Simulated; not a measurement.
# EuAs2Rh2: which magnetic order is lowest, part 2 of 2

A self-consistent run ends on one state, which hangs on the start. Several orders of EuAs2Rh2 are therefore started and their energies compared.

Plane-wave spin-polarised DFT; first run at PBE with U = 6 eV on Eu f; each input names its own settings.

So far, largest site moment (μB): step 2 (order 1, typed as ferro +) 6.94; step 3 (start 2: antiferro q=(1/2,1/2,1/2) +−) 6.94.

In doubt: couplings from runs with rigid moments are approximate, which bears on exchange couplings and what follows from them.

### 4. Start 3: antiferro q=(0,1/2,0) +−

Level of this step: PBE with U = 6 eV on Eu f; plane-wave spin-polarised DFT, collinear, PAW, self-consistent single point; PAW set soft_1.

A self-consistent run from these starting moments shows which magnetic state they lead to.

This order needs a doubled cell of 10 atoms.

This run holds the same structure in another cell (a 12.680 → 6.340 Å, b 11.295 → 12.680 Å, c 4.075 → 6.340 Å, α 90.0 → 142.5°, β 71.3 → 142.5°, γ 27.0 → 54.1°).

The input, input.yaml:

```yaml
crystal:
  lattice:
    - [-2.0375, 2.0375, 5.6475]
    - [4.075, -4.075, 11.295]
    - [2.0375, 2.0375, -5.6475]
  atoms:
    - { symbol: Eu, position: [0.0, 0.0, 0.0], spin: 7.0 }
    - { symbol: Eu, position: [0.0, 0.5, 0.0], spin: -7.0 }
    - { symbol: As, position: [0.63255197, 0.316275985, 0.0] }
    - { symbol: As, position: [0.63255197, 0.816275985, 0.0] }
    - { symbol: As, position: [0.36744803, 0.183724015, 0.0] }
    - { symbol: As, position: [0.36744803, 0.683724015, 0.0] }
    - { symbol: Rh, position: [0.75, 0.125, 0.5] }
    - { symbol: Rh, position: [0.75, 0.625, 0.5] }
    - { symbol: Rh, position: [0.25, 0.375, 0.5] }
    - { symbol: Rh, position: [0.25, 0.875, 0.5] }
magnetization:
  spin_polarized: true
kpoints:
  mp_grid: { grid: [10, 5, 10] }
hamiltonian:
  xc: pbe
  hubbard:
    sites: [{ species: Eu, l: f, u_eff: 6.0 }]
    projectors: ortho-atomic
  pseudopotentials: { kind: paw, paw: { folder: soft_1 } }
scf:
  occupations: { method: fermi_dirac, width: 0.05 }
  lower_state_search: "off"
checkpoint:
  write: ground.run
  compress: false
  write_wavefunctions: false
  write_every: 100000
```

Started as:

```bash
$ dft run input.yaml --threads 4 --pin off --max-ram 8192MiB --backend cpu --events-out ev --progress --plain --runs-dir out
```

Numbers of over 12 decimals in the logs are rounded to 6 here.

Output:

```text
[...]
Crystal: 10 atoms, lattice volume = 187.561 Å³
Basis set: ecut = 420 eV, 3683 PW (Γ), FFT grids on a1+a3, a2+2a3, a3
Bands: 106, of which v1, the nominal top of the filled ones, is band 81 counted from 1 (80 counted from 0)
Symmetry: 4 space group operations
[...]
k-points: 141 of 500
[...]
Starting moments: Σ|m| = 14 μB on 2 of 10 sites
[...]
Free energy (F): -62577.429840 eV
[...]
Internal energy: -62577.369195 eV  (E = F + TS)
E sigma→0 (E₀):  -62577.399518 eV
Entropy (-TS):   -0.060645 eV (-6.065 meV/atom)
Fermi energy:    15.805541 eV
[...]
Occupation matrices written to <dir>
[key lines of the parts left out:]
SCF converged after 15 iterations
Magnetization: 0.0000 μB (81.0000 up, 81.0000 down)
```

It took 74 s on 4 threads of Intel Xeon Platinum 8488C (Sapphire Rapids), shared host; peak memory 4 GiB; 4.7 min of CPU time.

Site moment by atom:

```
atom  site moment (μB)
 Eu1              6.92
 Eu2             -6.92
 As3              0.00
 As4              0.00
 As5              0.00
 As6              0.00
 Rh7             -0.01
 Rh8              0.01
 Rh9              0.01
Rh10             -0.01
```

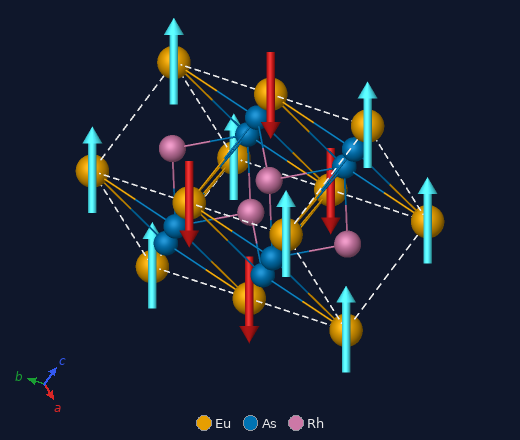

Site moment as arrows, the longest 6.92 μB. Up and down stand for the sign. Arrows give size and sign along the axis of quantisation, drawn up and down the page. The two directions have two colours. Bonds to atoms that aren't drawn are left out. Some periodic images of atoms are drawn too.

The run ends antiferromagnetic, with moments up to 6.92 μB, 0.965 meV an atom above the first run in free energy.

### 5. Run 4 (antiferro q=(0,0,1/2) +−)

A self-consistent run from these starting moments shows which magnetic state they lead to.

The cell is doubled to 10 atoms to hold this order.

This run holds the same structure in another cell (b 12.680 → 6.340 Å, c 6.340 → 12.680 Å).

input.yaml, the sections that differ from step 4:

```yaml
crystal:
  lattice:
    - [-2.0375, 2.0375, 5.6475]
    - [2.0375, -2.0375, 5.6475]
    - [4.075, 4.075, -11.295]
  atoms:
    - { symbol: Eu, position: [0.0, 0.0, 0.0], spin: 7.0 }
    - { symbol: Eu, position: [0.0, 0.0, 0.5], spin: -7.0 }
    - { symbol: As, position: [0.63255197, 0.63255197, 0.0] }
    - { symbol: As, position: [0.63255197, 0.63255197, 0.5] }
    - { symbol: As, position: [0.36744803, 0.36744803, 0.0] }
    - { symbol: As, position: [0.36744803, 0.36744803, 0.5] }
    - { symbol: Rh, position: [0.75, 0.25, 0.25] }
    - { symbol: Rh, position: [0.75, 0.25, 0.75] }
    - { symbol: Rh, position: [0.25, 0.75, 0.25] }
    - { symbol: Rh, position: [0.25, 0.75, 0.75] }
kpoints:
  mp_grid: { grid: [10, 10, 5] }
# magnetization, hamiltonian, scf, checkpoint: as in step 4
```

Output:

```text
[...]
Crystal: 10 atoms, lattice volume = 187.561 Å³
Basis set: ecut = 420 eV, 3701 PW (Γ), FFT grids on a1+a2+a3, a2, −a1+a2
Bands: 106, of which v1, the nominal top of the filled ones, is band 81 counted from 1 (80 counted from 0)
Symmetry: 8 space group operations
[...]
k-points: 93 of 500
[...]
Starting moments: Σ|m| = 14 μB on 2 of 10 sites
[...]
Free energy (F): -62577.434171 eV
[...]
Internal energy: -62577.375053 eV  (E = F + TS)
E sigma→0 (E₀):  -62577.404612 eV
Entropy (-TS):   -0.059118 eV (-5.912 meV/atom)
Fermi energy:    15.805298 eV
[...]
Occupation matrices written to <dir>
[key lines of the parts left out:]
SCF converged after 15 iterations
Magnetization: 0.0000 μB (81.0000 up, 81.0000 down)
```

Wall time 50 s (4 threads); peak memory 2.9 GiB; 3.2 min of CPU time.

The run ends antiferromagnetic, with moments up to 6.93 μB, 0.532 meV an atom above the first run in free energy.

### 6. Ranking

Lowest of the starts tried; no proof of the ground state. Ranking, by row:

```
                 typed order        final state  order kept  energy over the lowest (meV an atom)  energy (meV a magnetic atom)  largest moment (μB)  net moment (μB a cell)  atoms
antiferro q=(1/2,1/2,1/2) +-  antiferromagnetic         yes                                     0                             0                6.943                       0     10
                     ferro +      ferromagnetic         yes                                   1.3                         6.502                6.937                   7.225      5
    antiferro q=(0,0,1/2) +-  antiferromagnetic         yes                                 1.832                         9.161                6.926                       0     10
    antiferro q=(0,1/2,0) +-  antiferromagnetic         yes                                 2.265                         11.33                6.923                       0     10
```

### 7. Do the couplings give these energies?

Couplings from a run on the lowest state (rigid moments), the nearest shells, then any above a tenth of the largest J:

```
 pair  distance (Å)  mean J (meV)  range within the shell (meV)
Eu–Eu          4.08          1.12                             0
Eu–Eu          5.76         0.402                             0
Eu–Eu          6.34        -0.106                             0
Eu–Eu          8.15        0.0883                             0
Eu–Eu          8.57       -0.0695                             0
Eu–Eu          9.11       -0.0465                             0
Eu–Eu         10.33       -0.0480                             0
Eu–Eu         11.29       -0.0430                             0
```

With E = −Σ J e·e over ordered pairs, summed pair by pair out to 11.53 Å, the orders cost (meV a magnetic atom):

```
                 typed order  self-consistent  from the couplings
antiferro q=(1/2,1/2,1/2) +-              0.0                 0.0
                     ferro +              6.5                 4.7
    antiferro q=(0,0,1/2) +-              9.2                10.5
    antiferro q=(0,1/2,0) +-             11.3                 9.5
```

### 8. Summary of results

```
lowest state found                : antiferromagnetic (typed antiferro q=(1/2,1/2,1/2) +−)
largest site moment in that state : 6.94 μB
net moment a cell in that state   : 0 μB
next state                        : ferromagnetic, 6.50 meV a magnetic atom higher
```

**Reading.** Of the runs that finished, the antiferromagnetic state from the start «antiferro q=(1/2,1/2,1/2) +−» lies lowest, with moments up to 6.94 μB, 6.5 meV a magnetic atom below the next, a ferromagnetic state. The moments on Eu change by no more than 1 % between the orders, so they keep their size. The couplings rank the orders otherwise than the self-consistent runs; why was not tested. These are free energies at a smearing of 0.05 eV; extrapolated to zero width the step to the next state is 7.58 meV a magnetic atom.

Caveats: Only free energies at a smearing of 0.05 eV are compared; with states at the Fermi level the differences shift at zero width. Only 4 distinct end states were reached, which is no proof of the ground state: further patterns and wavevectors are not in the ranking. The cell is a database entry; whether it is the phase that this substance takes at low temperature was not checked, so the results belong to this structure alone. The program's own search for lower states was off in the run that this rests on. The 4f shell is half filled, so it carries no orbital moment to first order.

[Logs and program files are shortened in this print: banners, set-up blocks, solver, clock and traceback lines can be left out without a mark of their own.]

[Logs are printed without paths, hosts, clocks, repeated set-up lines and the standing remarks that a program may print on its own settings, such as how far it seeks lower states.]

[Hosts, paths, dates, database ids (printed as entryN), source tags and the programs' standing remarks are cut or masked in the printed files.]

[Where a cell is said to come from a database of computed structures, the database is the Materials Project.]
